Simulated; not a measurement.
# Angle-resolved view of bilayer T-MgBr2, part 3 of 3

Wanted: the bands by layer, the work function or ionisation potential, and valence spectra of bilayer T-MgBr2.

DFT, PBEsol, plane-wave PAW, default files, scalar-relativistic (the session's first sound run).

So far, gap on the k-mesh (eV): step 2 (relaxation) 4.64; step 3 (bands by layer) 4.64.

## (4) With spin–orbit coupling

This step: DFT, PBEsol, plane-wave PAW, default files, with spin-orbit coupling.

Spin–orbit coupling splits and shifts levels of heavy atoms, so the bands are solved again with spinors.

File input.yaml:

```yaml
crystal:
  lattice:
    - [3.8099999998, 0.0, 0.0]
    - [-1.9049999999, 3.2995567882, 0.0]
    - [0.0, 0.0, 24.39]
  atoms:
    - { symbol: Br, position: [0.3333333333, 0.6666666667, 0.6850466596] }
    - { symbol: Mg, position: [0.0, 0.0, 0.6235589657] }
    - { symbol: Br, position: [0.6666666667, 0.3333333333, 0.5623396975] }
    - { symbol: Br, position: [0.3333333333, 0.6666666667, 0.4376603025] }
    - { symbol: Mg, position: [0.0, 0.0, 0.3764410343] }
    - { symbol: Br, position: [0.6666666667, 0.3333333333, 0.3149533404] }
kpoints:
  mp_grid: { grid: [12, 12, 1] }
  band_path:
    path:
      - [0.3333333333333, 0.3333333333333, 0.0]
      - [0.0, 0.0, 0.0]
      - [0.5, 0.0, 0.0]
      - [0.3333333333333, 0.3333333333333, 0.0]
    npoints: 20
scf:
  occupations: { method: fermi_dirac, width: 0.02 }
  n_extra_bands: 20
hamiltonian:
  xc: pbesol
  pseudopotentials: { kind: paw_fr }
output:
  forces: true
  write_potential: true
  volumetric_format: []
  fatbands: true
magnetization:
  noncollinear: true
  spin_orbit: true
```

Started as:

```
$ dft run input.yaml --threads 4 --pin off --max-ram 10240MiB --backend cpu --events-out ev --progress --plain --runs-dir out
```

Numbers of over 12 decimals in the logs are rounded to 6 here.

What it wrote:

```text
[...]
non-collinear run that drives no moment, with spin-orbit: no starting moment large enough to seed its density (crystal.atoms[].spin), no starting occupations that ask for one, no magnetisation constraint and no magnetic field, so the semilocal B_xc is pinned to zero
Crystal: 6 atoms, lattice volume = 306.614 Å³
Basis set: ecut = 420 eV, 5973 PW (Γ), exchange–correlation on 54×54×360 points (8 copies of the dense FFT grid, shifted against one another)
Bands: 68, of which v1, the nominal top of the filled ones, is band 48 counted from 1 (47 counted from 0)
Symmetry: 12 space group operations + 12 with time reversal
[...]
k-points: 19 of 144
Projection manifold: j_resolved (fully-relativistic pseudo-atomic orbitals)
[...]
SCF iter   1: F=—  HF=-14780.920173 eV  |F-HF|=—  |Δ(HF+E_count)|=         —  Δρ=1.62e-2  dr2=1.36e0  dr2_m=0.00e0 (ungated)  ethr=3.03e-3  |M|=0.00e0 ∫|m|=0.00e0 μB  |m|>n=0.0e0 m-floor=0.0e0 τ_xc=0.0e0  β_m=0.30  ⟨swp⟩=3.2  Hψ=4812  notcnv=0
[...]
spin=Noncollinear: Resta preconditioning applied to the charge; magnetization (m_x, m_y, m_z) channels mix plain (no charge-response kernel on spin).
SCF iter   2: F=—  HF=-14780.615499 eV  |F-HF|=—  |Δ(HF+E_count)|=   3.05e-1  Δρ=1.06e-2  dr2=5.32e-1  dr2_m=0.00e0 (ungated)  ethr=2.84e-3  |M|=0.00e0 ∫|m|=0.00e0 μB  |m|>n=0.0e0 m-floor=0.0e0 τ_xc=0.0e0  β_m=0.54  ⟨swp⟩=2.2  Hψ=838  notcnv=0  defer=22
[...]
SCF iter   8: F=-14780.483182 eV  HF=-14780.483182 eV  |F-HF|=2.03e-8  |Δ(HF+E_count)|=   2.54e-7  Δρ=2.12e-6  dr2=1.61e-8  dr2_m=0.00e0 (ungated)  ethr=2.08e-10  |M|=0.00e0 ∫|m|=0.00e0 μB  |m|>n=0.0e0 m-floor=0.0e0 τ_xc=0.0e0  ⟨swp⟩=17.1  Hψ=5789  notcnv=0
SCF 1 converged in 8 iterations: F = -14780.483182 eV  dr2 = 1.61e-8
[...]
SCF converged after 8 iterations
Magnetization: |M| = 0.0000 μB,  M = (+0.0000, +0.0000, +0.0000) μB
Absolute magnetization: 0.0000 μB (∫|m|)
  site 0: m = (+0.0000, +0.0000, +0.0000) μB, |m| = 0.0000 μB  (R = 1.10 Å)
  site 1: m = (+0.0000, +0.0000, +0.0000) μB, |m| = 0.0000 μB  (R = 1.10 Å)
  site 2: m = (+0.0000, +0.0000, +0.0000) μB, |m| = 0.0000 μB  (R = 1.10 Å)
  site 3: m = (+0.0000, +0.0000, +0.0000) μB, |m| = 0.0000 μB  (R = 1.10 Å)
  site 4: m = (+0.0000, +0.0000, +0.0000) μB, |m| = 0.0000 μB  (R = 1.10 Å)
  site 5: m = (+0.0000, +0.0000, +0.0000) μB, |m| = 0.0000 μB  (R = 1.10 Å)
Free energy (F): -14780.483182 eV
[...]
Internal energy: -14780.483182 eV  (E = F + TS)
E sigma→0 (E₀):  -14780.483182 eV
Fermi energy:    0.203492 eV
[...]
--- Forces (eV/Å), atoms counted from 1 ---
  atom   1  Br     0.00000000     0.00000000     0.04813888
  atom   2  Mg     0.00000000     0.00000000     0.04297326
  atom   3  Br     0.00000000    -0.00000000     0.03154447
  atom   4  Br     0.00000000     0.00000000    -0.03154447
  atom   5  Mg    -0.00000000    -0.00000000    -0.04297326
  atom   6  Br     0.00000000    -0.00000000    -0.04813888
  max |Σ_I F_I| component: 9.26e-18 eV/Å
--- Band table (eV; the first three rows and the last of 19) ---
  k-point 0: bands = [... 44 lower, -2.1016, -2.1016, -2.0406, -2.0406, 2.4227, 2.4227, 3.0525, 3.0525, ... 16 higher]
  k-point 1: bands = [... 44 lower, -2.1740, -2.1740, -2.0631, -2.0631, 2.7391, 2.7391, 3.2909, 3.2909, ... 16 higher]
  k-point 2: bands = [... 44 lower, -2.3142, -2.3142, -2.1128, -2.1128, 3.4131, 3.4131, 3.7442, 3.7442, ... 16 higher]
  k-point 18: bands = [... 44 lower, -2.7448, -2.7448, -2.6439, -2.6439, 3.8987, 3.8987, 4.4468, 4.4468, ... 16 higher]
```

Wall time 2.1 min (4 threads of Arm Neoverse V2, shared host); peak memory 2 GiB; 8.4 min of CPU time.

This step gave:

```
free energy                                                         : -14780.4832 eV
Fermi energy                                                        : 0.2035 eV
gap on the k-mesh                                                   : 4.463 eV
gap on the path                                                     : 4.463 eV
least direct gap on the path                                        : 4.463 eV
valence top on path                                                 : 0 eV
ionisation potential, upper face                                    : 7.153 eV
upper vacuum level less the lowest empty level (Kohn–Sham affinity) : 2.690 eV
ionisation potential, lower face                                    : 7.153 eV
```

The electronic bands at the labelled points (eV, zero at the valence-band maximum; v1 is the highest filled band, c1 the lowest empty one):

| point | v4 | v3 | v2 | v1 |
| --- | --- | --- | --- | --- |
| K | -0.70 | -0.70 | -0.60 | -0.60 |
| Γ | -0.06 | -0.06 | 0.00 | 0.00 |
| M | -0.58 | -0.58 | -0.50 | -0.50 |
| K | -0.70 | -0.70 | -0.60 | -0.60 |

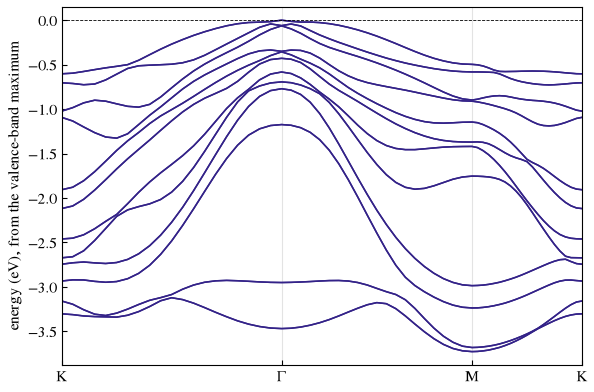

Electronic bands along the path.

The two runs compared:

```csv
quantity,this run,base run,difference
"ionisation potential, upper face (eV)",7.1531,7.336,-0.183
upper vacuum level less the lowest empty level (Kohn–Sham affinity) (eV),2.6897,2.6924,-0.00270
gap on the k-mesh (eV),4.4633,4.6436,-0.180
```

The two runs differ clearly in the gap on the k-mesh: 4.46 eV against 4.64 eV.

## (5) Outcome

* ionisation potential: 7.34 eV
* electron affinity (Kohn–Sham): 2.69 eV

In words: The valence top of bilayer T-MgBr2 lies 7.34 eV below the vacuum and the lowest empty level 2.69 eV without spin–orbit coupling (7.15 and 2.69 eV with it). The gap on the path is nearly direct (the least direct gap, at Γ, is within 0.03 eV). At 21.2 eV the valence spectrum has its highest listed peaks within 10.8 eV at 0.5 eV (Br 4p) and 2.9 eV (Br 4p). At 1486.7 eV the valence spectrum has its highest listed peaks within 13 eV at 0.5 eV (Br 4p) and 2.9 eV (Br 4p). The shell named is the one with most of the intensity, cross sections included, not always the one with most states there. In the main run, from 1486.7 eV towards hard X-rays the Br 4s share grows by 21 points, as its cross section falls more slowly with photon energy than those of the shells it gains on. With spin-orbit coupling on, the ionisation potential moves from 7.34 to 7.15 eV. The in-plane lattice is the parent's, not this functional's own, and band edges are sensitive to such strain. The affinity uses the Kohn–Sham gap, which is too small, so the true affinity is lower and the true ionisation potential usually higher.

[Logs are printed without paths, hosts, clocks, repeated set-up lines and the standing remarks that a program may print on its own settings, such as how far it seeks lower states.]

[Hosts, paths, dates, database ids (printed as entryN), source tags and the programs' standing remarks are cut or masked in the printed files.]

[Maps of the electrostatic potential energy from the program leave out the sawtooth potential of an applied field or a dipole correction, so their vacuum need not be flat; work functions include it.]
